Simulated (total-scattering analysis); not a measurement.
# Ripples in G(r) from a short Q range: amorphous Cu₈₃Pt₁₇

600 atoms of amorphous Cu₈₃Pt₁₇ at 300 K were simulated by classical molecular dynamics, EAM universal-3 functions (Foiles, Baskes and Daw, Phys. Rev. B 33, 7983 (1986)). The density is 11.27 g/cm³. All curves are averages over 8.4 ps. How it was made: 600 atoms placed at random at 10.3 g/cm³, melted at 2760 K for 8 ps, cooled at 100 K/ps. So fast a quench leaves no time for crystals.

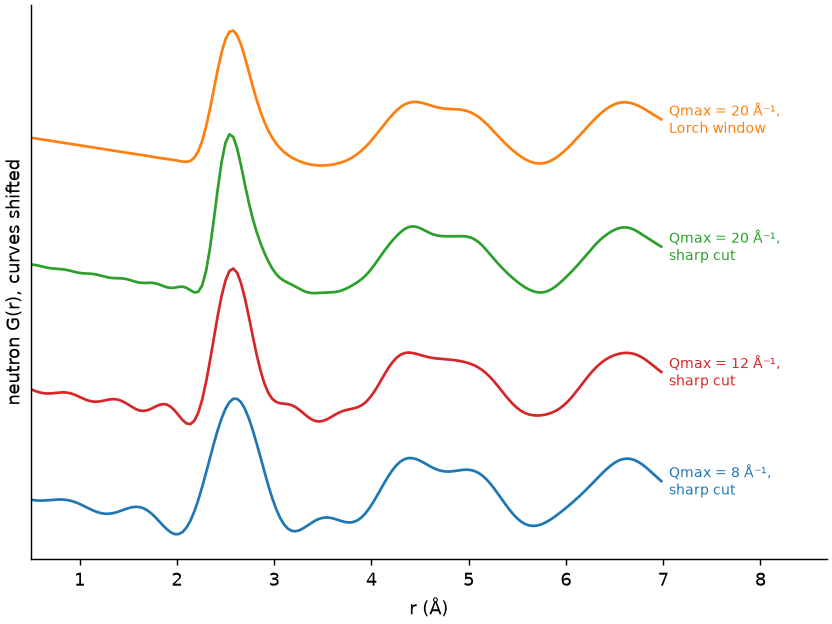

G(r) is the sine transform of Q(S(Q) − 1), and S(Q) is only known up to some Qmax. With a sharp cut and a larger Qmax narrow peaks get sharper: the one at 2.54 Å rises from 5.9 Å⁻² at 8 Å⁻¹ to 7.9 Å⁻² at 20 Å⁻¹. A sharp cut also leaves ripples where there are no pairs, well below the first peak at 2.55 Å. A Lorch window, which fades S(Q) − 1 out towards Qmax, takes most of them away and widens the peaks in return.

Measured cost: 21 s on 1 thread of Intel Xeon 6975P-C (Granite Rapids), shared host (LAMMPS, dynamics of 36882 steps in all, Cu62Pt13, 600 atoms).
